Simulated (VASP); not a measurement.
## AlGa3P4: accuracy against cost in the plane-wave cutoff and SCF threshold

How sensitive are energy, pressure and forces of AlGa3P4 to the plane-wave cutoff and SCF threshold? The atoms are off their equilibrium sites, so that forces can be compared too. The series runs use r2SCAN, on a cell relaxed with PBE. The plane-wave cutoff tried: ENCUT = 170; ENCUT = 210; ENCUT = 250; ENCUT = 280; ENCUT = 330; ENCUT = 370; ENCUT = 450; ENCUT = 570. The SCF threshold tried: EDIFF = 0.01; EDIFF = 0.001; EDIFF = 1E-04; EDIFF = 1E-05; EDIFF = 1E-06; EDIFF = 1E-08. The cell is invented: it takes the structure of a Materials Project entry for AlGa3N4 (space group 215 there), with some of its atoms replaced by other elements, volume scaled by an estimate. It may not be a known or stable phase.

Calculated with VASP 6.6.1; PBE; plane waves and PAW (Ga_d, P, Al), in the first sound run; inputs show where later runs differ.

**1. Starting point**

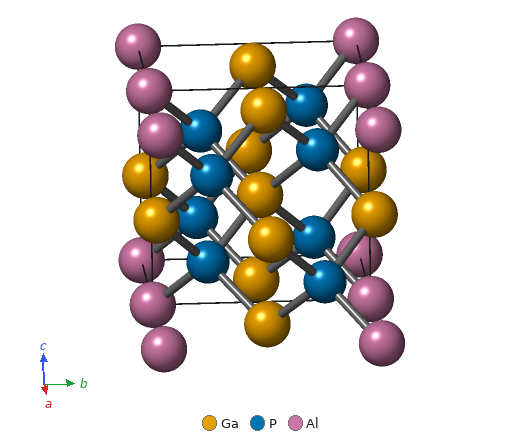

The starting structure, seen slightly off an axis (gallium orange, phosphorus blue, aluminium pink). 2×1×1 cells are drawn. Bonds to atoms that aren't drawn are left out. Some periodic images of atoms are drawn too.

**2. Rough relaxation of the start cell**

The start is only an estimate, so a cheap relaxation brings it near a minimum before any careful run. PBE, the usual starting point, adds the gradient of the density.

Contents of INCAR:

```
SYSTEM = AlGa3P4
PREC = Normal
ENCUT = 400
EDIFF = 1E-05
NELM = 60
ISMEAR = -1
SIGMA = 0.05
LREAL = .FALSE.
ALGO = Fast
GGA = PE
NBANDS = 39
LORBIT = 11
LWAVE = .FALSE.
LCHARG = .FALSE.
KPAR = 2
NCORE = 2
IBRION = 2
NSW = 40
ISIF = 3
EDIFFG = -0.04
```

Contents of POSCAR:

```
AlGa3P4
1.0
    5.0383160000      0.0000000000      0.0000000000
    0.0000000000      5.0383160000      0.0000000000
    0.0000000000      0.0000000000      5.0383160000
Ga P Al
3 4 1
Direct
    0.5000000000      0.5000000000      0.0000000000
    0.5000000000      0.0000000000      0.5000000000
    0.0000000000      0.5000000000      0.5000000000
    0.7557144200      0.7557144200      0.2442855800
    0.7557144200      0.2442855800      0.7557144200
    0.2442855800      0.7557144200      0.7557144200
    0.2442855800      0.2442855800      0.2442855800
    0.0000000000      0.0000000000      0.0000000000
```

Contents of KPOINTS:

```
Automatic mesh
0
Gamma
3 3 3
0 0 0
```

Potentials, in the order of the species: Ga_d, P and Al (PBE family, release 64).

Command:

```sh
$ mpirun -np 4 vasp_std
```

Log:

```text
[banner, memory and clock lines left out]
running    4 mpi-ranks, on    1 nodes
 distrk:  each k-point on    2 cores,    2 groups
 distr:  one band on    2 cores,    1 groups

 POSCAR found type information on POSCAR GaP Al
 POSCAR found :  3 types and       8 ions
 LDA part: xc-table for (Slater+PW92), standard interpolation
 POSCAR, INCAR and KPOINTS ok, starting setup
 FFT: planning ... GRIDC
 FFT: planning ... GRID_SOFT
 FFT: planning ... GRID
 WAVECAR not read
 entering main loop
       N       E                     dE             d eps       ncg     rms          rms(c)
DAV:   1     0.482775352589E+03    0.48278E+03   -0.23443E+04   341   0.195E+03
DAV:   2     0.343935308629E+02   -0.44838E+03   -0.42856E+03   335   0.524E+02
DAV:   3    -0.318542399967E+02   -0.66248E+02   -0.64171E+02   354   0.149E+02
DAV:   4    -0.356396286615E+02   -0.37854E+01   -0.37589E+01   424   0.374E+01
DAV:   5    -0.357188691225E+02   -0.79240E-01   -0.79179E-01   404   0.532E+00    0.114E+01
RMM:   6    -0.341863110283E+02    0.15326E+01   -0.26586E+00   379   0.802E+00    0.720E+00
RMM:   7    -0.339646927485E+02    0.22162E+00   -0.19891E+00   348   0.428E+00    0.299E+00
RMM:   8    -0.339613649263E+02    0.33278E-02   -0.18277E-01   374   0.275E+00    0.780E-01
RMM:   9    -0.339630057383E+02   -0.16408E-02   -0.44235E-02   386   0.114E+00    0.149E-01
RMM:  10    -0.339636524366E+02   -0.64670E-03   -0.81325E-03   463   0.485E-01    0.121E-01
RMM:  11    -0.339638457141E+02   -0.19328E-03   -0.15834E-03   410   0.227E-01    0.619E-02
RMM:  12    -0.339638567145E+02   -0.11000E-04   -0.46275E-04   385   0.123E-01    0.228E-02
RMM:  13    -0.339638730052E+02   -0.16291E-04   -0.16925E-04   334   0.601E-02    0.166E-02
RMM:  14    -0.339638769248E+02   -0.39196E-05   -0.45240E-05   234   0.410E-02
   1 F= -.33963877E+02 E0= -.33963877E+02  d E =-.339639E+02
 curvature:   0.00 expect dE= 0.000E+00 dE for cont linesearch  0.000E+00
 trial: gam= 0.00000 g(F)=  0.324E+00 g(S)=  0.158E+02 ort = 0.000E+00 (trialstep = 0.100E+01)
 search vector abs. value=  0.161E+02
 bond charge predicted
       N       E                     dE             d eps       ncg     rms          rms(c)
DAV:   1    -0.121928592550E+03   -0.87965E+02   -0.23319E+03   362   0.970E+02    0.521E+01
RMM:   2    -0.610108174365E+02    0.60918E+02   -0.15799E+02   367   0.965E+01    0.285E+01
RMM:   3    -0.384564054323E+02    0.22554E+02   -0.99999E+01   345   0.827E+01    0.580E+00
RMM:   4    -0.363080104169E+02    0.21484E+01   -0.10283E+01   395   0.189E+01    0.478E+00
RMM:   5    -0.360548222305E+02    0.25319E+00   -0.16264E+00   429   0.714E+00    0.360E+00
RMM:   6    -0.359916349592E+02    0.63187E-01   -0.32311E-01   415   0.397E+00    0.270E+00
RMM:   7    -0.358878417517E+02    0.10379E+00   -0.16830E-01   351   0.324E+00    0.639E-01
RMM:   8    -0.358741589093E+02    0.13683E-01   -0.96251E-02   392   0.224E+00    0.160E-01
RMM:   9    -0.358756002548E+02   -0.14413E-02   -0.14292E-02   456   0.681E-01    0.209E-01
RMM:  10    -0.358762351832E+02   -0.63493E-03   -0.32911E-03   407   0.353E-01    0.234E-01
RMM:  11    -0.358761122382E+02    0.12294E-03   -0.12086E-03   388   0.238E-01    0.284E-01
RMM:  12    -0.358764686710E+02   -0.35643E-03   -0.80409E-04   366   0.177E-01    0.319E-01
RMM:  13    -0.358765259300E+02   -0.57259E-04   -0.30012E-04   397   0.917E-02    0.357E-01
RMM:  14    -0.358767047299E+02   -0.17880E-03   -0.10198E-04   329   0.705E-02    0.394E-01
RMM:  15    -0.358767598999E+02   -0.55170E-04   -0.37087E-05   230   0.359E-02    0.408E-01
RMM:  16    -0.358765850552E+02    0.17484E-03   -0.55823E-05   261   0.601E-02    0.356E-01
RMM:  17    -0.358762125049E+02    0.37255E-03   -0.44102E-04   382   0.148E-01    0.240E-01
RMM:  18    -0.358761938503E+02    0.18655E-04   -0.30767E-05   226   0.281E-02    0.226E-01
RMM:  19    -0.358761866830E+02    0.71673E-05   -0.60374E-06   191   0.173E-02
   2 F= -.35876187E+02 E0= -.35873858E+02  d E =-.191231E+01
[...]
3 F= -.37618791E+02 E0= -.37618791E+02  d E =-.365491E+01
[...]
4 F= -.37623323E+02 E0= -.37623323E+02  d E =-.365945E+01
[...]
5 F= -.37623496E+02 E0= -.37623495E+02  d E =-.365962E+01
[...]
6 F= -.37625238E+02 E0= -.37625238E+02  d E =-.174248E-02
 trial-energy change:   -0.001742  1 .order   -0.001717   -0.002500   -0.000933
 step:   1.4422(harm=  1.4422)  dis= 0.00475  next Energy=   -37.625490 (dE=-0.199E-02)
 bond charge predicted
       N       E                     dE             d eps       ncg     rms          rms(c)
DAV:   1    -0.376254783808E+02   -0.24140E-03   -0.20350E-02   354   0.717E-01    0.834E-02
RMM:   2    -0.376255216662E+02   -0.43285E-04   -0.16261E-03   374   0.232E-01    0.338E-02
RMM:   3    -0.376255246471E+02   -0.29810E-05   -0.33143E-04   361   0.990E-02    0.171E-02
RMM:   4    -0.376255253574E+02   -0.71029E-06   -0.59921E-05   274   0.414E-02
   7 F= -.37625525E+02 E0= -.37625525E+02  d E =-.202986E-02
 curvature:  -0.71 expect dE=-0.648E-03 dE for cont linesearch -0.699E-06
 trial: gam= 0.02773 g(F)=  0.773E-05 g(S)=  0.899E-03 ort =-0.518E-04 (trialstep = 0.101E+01)
 search vector abs. value=  0.906E-03
 reached required accuracy - stopping structural energy minimisation
```

The job ended after 23 s (4 MPI ranks of Intel Xeon Platinum 8488C (Sapphire Rapids), shared host; peak memory 0.57 GiB).

Lines that name or quote the potential files are left out of all logs, and their timing lines are given in words.

OUTCAR, selected parts (step 2):

```text
ion  position               nearest neighbor table
   1  0.500  0.500  0.000-   4 2.20   5 2.20   6 2.20   7 2.20
   2  0.500  0.000  0.500-   4 2.20   5 2.20   6 2.20   7 2.20
   3  0.000  0.500  0.500-   4 2.20   5 2.20   6 2.20   7 2.20
   4  0.756  0.756  0.244-   8 2.13   1 2.20   3 2.20   2 2.20
   5  0.756  0.244  0.756-   8 2.13   1 2.20   3 2.20   2 2.20
   6  0.244  0.756  0.756-   8 2.13   1 2.20   3 2.20   2 2.20
   7  0.244  0.244  0.244-   8 2.13   1 2.20   3 2.20   2 2.20
   8  0.000  0.000  0.000-   4 2.13   5 2.13   6 2.13   7 2.13

  LATTYP: Found a simple cubic cell.
 ALAT       =     5.0383160000

 Subroutine GETGRP returns: Found 24 space group operations
 (whereof 24 operations were pure point group operations)

The static configuration has the point symmetry T_d .

 Found      4 irreducible k-points:

   k-points           NKPTS =      4   k-points in BZ     NKDIM =      4   number of bands    NBANDS=     39

   dimension x,y,z NGX =    28 NGY =   28 NGZ =   28
   dimension x,y,z NGXF=    56 NGYF=   56 NGZF=   56

   ENCUT  =  400.0 eV  29.40 Ry    5.42 a.u.   8.22  8.22  8.22*2*pi/ulx,y,z

   NELECT =      62.0000    total number of electrons

 k-points in reciprocal lattice and weights: Automatic mesh
   0.00000000  0.00000000  0.00000000       0.037
   0.33333333  0.00000000  0.00000000       0.222
   0.33333333  0.33333333  0.00000000       0.444
   0.33333333  0.33333333  0.33333333       0.296

 average (electrostatic) potential at core
       1 -65.5265       2 -65.5265       3 -65.5265       4 -83.4272       5 -83.4272
       6 -83.4272       7 -83.4272       8 -75.5511

 E-fermi :   5.2135

 k-point     1 :       0.0000    0.0000    0.0000
  band No.  band energies     occupation
    ...
     27       1.9323      2.00000
     28       1.9323      2.00000
     29       4.3663      2.00000
     30       4.3663      2.00000
     31       4.3663      2.00000
     32       6.0785      0.00000
     33       6.0785      0.00000
     34       6.0785      0.00000
     35       6.1173      0.00000
     36       6.1173      0.00000
    ...

 k-point     2 :       0.3333    0.0000    0.0000
  band No.  band energies     occupation
    ...
     27       2.2957      2.00000
     28       2.3497      2.00000
     29       2.3497      2.00000
     30       3.4807      2.00000
     31       3.4807      2.00000
     32       6.2472      0.00000
     33       7.2831      0.00000
     34       7.3304      0.00000
     35       7.8230      0.00000
     36       7.8230      0.00000
    ...

 k-point     3 :       0.3333    0.3333    0.0000
  band No.  band energies     occupation
    ...
     27       2.4807      2.00000
     28       2.5115      2.00000
     29       2.5228      2.00000
     30       2.6181      2.00000
     31       3.9357      2.00000
     32       6.9400      0.00000
     33       7.6375      0.00000
     34       7.9516      0.00000
     35       8.2237      0.00000
     36       8.6429      0.00000
    ...

  Total        0.2229708      0.2229708      0.2229708      0.0000000      0.0000000      0.0000000
  in kB        2.1461309      2.1461309      2.1461309      0.0000000      0.0000000      0.0000000
  external PRESSURE =       2.1461309 kB  Pullay stress =       0.0000000 kB

  energy-cutoff  :      400.00
  volume of cell :      166.46
      direct lattice vectors                 reciprocal lattice vectors
     5.500904849  0.000000000 -0.000000000     0.181788274 -0.000000000 -0.000000000
     0.000000000  5.500904849  0.000000000    -0.000000000  0.181788274 -0.000000000
     0.000000000  0.000000000  5.500904849     0.000000000 -0.000000000  0.181788274

 POSITION                                       TOTAL-FORCE (eV/Angst)
 -----------------------------------------------------------------------------------
      2.75045      2.75045     -0.00000        -0.000000      0.000000     -0.000000
      2.75045      0.00000      2.75045        -0.000000     -0.000000     -0.000000
      0.00000      2.75045      2.75045        -0.000000     -0.000000     -0.000000
      4.12913      4.12913      1.37178        -0.003654     -0.003654      0.003654
      4.12913      1.37178      4.12913        -0.003654      0.003654     -0.003654
      1.37178      4.12913      4.12913         0.003654     -0.003654     -0.003654
      1.37178      1.37178      1.37178         0.003654      0.003654      0.003654
      0.00000      0.00000      0.00000        -0.000000      0.000000     -0.000000
 -----------------------------------------------------------------------------------
    total drift:                               -0.000000     -0.000000     -0.000000

  FREE ENERGIE OF THE ION-ELECTRON SYSTEM (eV)
  ---------------------------------------------------
  free  energy   TOTEN  =       -37.6255253574 eV

  energy  without entropy=      -37.6255253396  energy(sigma->0) =      -37.62552535

 reached required accuracy - stopping structural energy minimisation

 total charge
# of ion       s       p       d       tot
------------------------------------------
    1        0.856   0.815  10.005  11.676
    2        0.856   0.815  10.005  11.676
    3        0.856   0.815  10.005  11.676
    4        1.017   1.531   0.000   2.548
    5        1.017   1.531   0.000   2.548
    6        1.017   1.531   0.000   2.548
    7        1.017   1.531   0.000   2.548
    8        0.396   0.386   0.000   0.783
--------------------------------------------------
tot          7.034   8.955  30.015  46.004

[... 1 further part left out ...]
```

CONTCAR:

```
AlGa3P4
   1.00000000000000
     5.5009048488348204    0.0000000000000000   -0.0000000000000000
     0.0000000000000000    5.5009048488348204    0.0000000000000000
     0.0000000000000000    0.0000000000000000    5.5009048488348204
  Ga              P               Al
     3     4     1
Direct
     0.5000000000000000    0.5000000000000000    0.0000000000000000
     0.5000000000000000    0.0000000000000000    0.5000000000000000
     0.0000000000000000    0.5000000000000000    0.5000000000000000
     0.7506268820635296    0.7506268820635296    0.2493731179364705
     0.7506268820635296    0.2493731179364705    0.7506268820635296
     0.2493731179364705    0.7506268820635296    0.7506268820635296
     0.2493731179364705    0.2493731179364705    0.2493731179364705
     0.0000000000000000    0.0000000000000000    0.0000000000000000
```

The gap is read on the k-mesh alone, so it is an upper bound where the band edges lie off the mesh. This relaxation is a rough one on cheap settings, only to bring the start near its minimum. After so large a change of volume the plane waves of the start cell no longer fit, so the final stress carries a basis-set error. The run keeps the 24 symmetry operations of its start, so it cannot find a distortion of lower symmetry.

The steps of the relaxation:

| step | energy less that of the first step (eV) | largest force (eV/Å) | pressure (GPa) | volume (Å³) |
| --- | --- | --- | --- | --- |
| 1 | 0.0000 | 1.2963 | 36.97 | 127.90 |
| 2 | -1.9123 | 0.2668 | -12.96 | 209.06 |
| 3 | -3.6549 | 0.0942 | -0.92 | 168.87 |
| 4 | -3.6594 | 0.1145 | -0.27 | 167.53 |
| 5 | -3.6596 | 0.1275 | 0.16 | 166.67 |
| 6 | -3.6614 | 0.0516 | 0.16 | 166.54 |
| 7 | -3.6616 | 0.0063 | 0.21 | 166.46 |

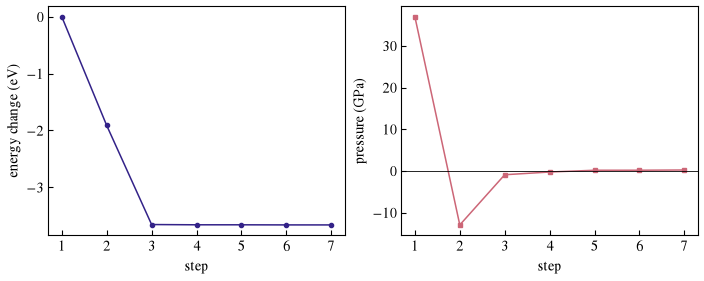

Energy and pressure along the relaxation.

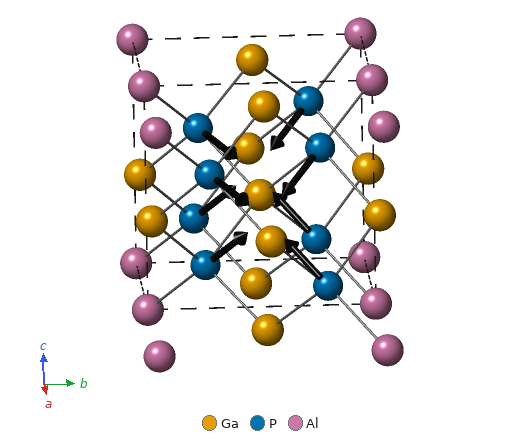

Displacements in the relaxation, exaggerated, measured against the changing cell; the longest in the cell stands for 0.05 Å. Bonds to atoms that aren't drawn are left out. 2×1×1 cells are drawn. Some periodic images of atoms are drawn too.

| conventional cell, symmetrised | before | after | change |
| --- | --- | --- | --- |
| a (Å) | 5.038 | 5.501 | +9.2 % |
| b (Å) | 5.038 | 5.501 | +9.2 % |
| c (Å) | 5.038 | 5.501 | +9.2 % |
| volume (Å³/atom) | 15.99 | 20.81 | +30.2 % |

The atoms that moved most (Å, as changes of fractional coordinates times the final cell):

| atom | dx | dy | dz | length |
| --- | --- | --- | --- | --- |
| P4 | -0.028 | -0.028 | 0.028 | 0.048 |
| P5 | -0.028 | 0.028 | -0.028 | 0.048 |
| P6 | 0.028 | -0.028 | -0.028 | 0.048 |
| P7 | 0.028 | 0.028 | 0.028 | 0.048 |

Final coordinates:

```cif
data_structure
_symmetry_space_group_name_H-M 'P 1'
_symmetry_Int_Tables_number 1
_cell_length_a 5.5009
_cell_length_b 5.5009
_cell_length_c 5.5009
_cell_angle_alpha 90.000
_cell_angle_beta 90.000
_cell_angle_gamma 90.000
_cell_volume 166.46
loop_
_atom_site_label
_atom_site_type_symbol
_atom_site_fract_x
_atom_site_fract_y
_atom_site_fract_z
_atom_site_occupancy
Ga1 Ga 0.50000 0.50000 0.00000 1
Ga2 Ga 0.50000 0.00000 0.50000 1
Ga3 Ga 0.00000 0.50000 0.50000 1
P4 P 0.75063 0.75063 0.24937 1
P5 P 0.75063 0.24937 0.75063 1
P6 P 0.24937 0.75063 0.75063 1
P7 P 0.24937 0.24937 0.24937 1
Al8 Al 0.00000 0.00000 0.00000 1
```

A gap read on the k-mesh alone can miss the band edges.

Numbers from this step:

| Item | Value |
| --- | --- |
| electrons | 62 |
| bands | 39 |
| irreducible k-points | 4 |
| symmetry operations | 24 |
| free energy (TOTEN) | -37.63 eV |
| Fermi energy | 5.213 eV |
| pressure | 0.2146 GPa |
| metallic | no |
| valence top at k | 0, 0, 0 |
| conduction bottom at k | 0, 0, 0 |
| least direct gap at k | 0, 0, 0 |
| SCF cycles over all ionic steps | 65 |
| gap on the k-mesh | 1.712 eV |
| least direct gap on the k-mesh | 1.712 eV |

It ends with a largest force of 0.006 eV/Å and a pressure of 0.21 GPa.

(Part 1 of 4 ends here.)

[Lines on the potential files, build, host, timing and source positions are cut from VASP's logs without a mark.]

[Logs are printed without paths, hosts, clocks, repeated set-up lines and the standing remarks that a program may print on its own settings, such as how far it seeks lower states.]

[Hosts, paths, dates, database ids (printed as entryN), source tags and the programs' standing remarks are cut or masked in the printed files.]

[A measured line is paired with the nearest computed mode of its activity, which favours agreement.]

[In band tables of VASP the shares of atoms and orbitals are scaled to a sum of 1 inside the atoms' spheres.]
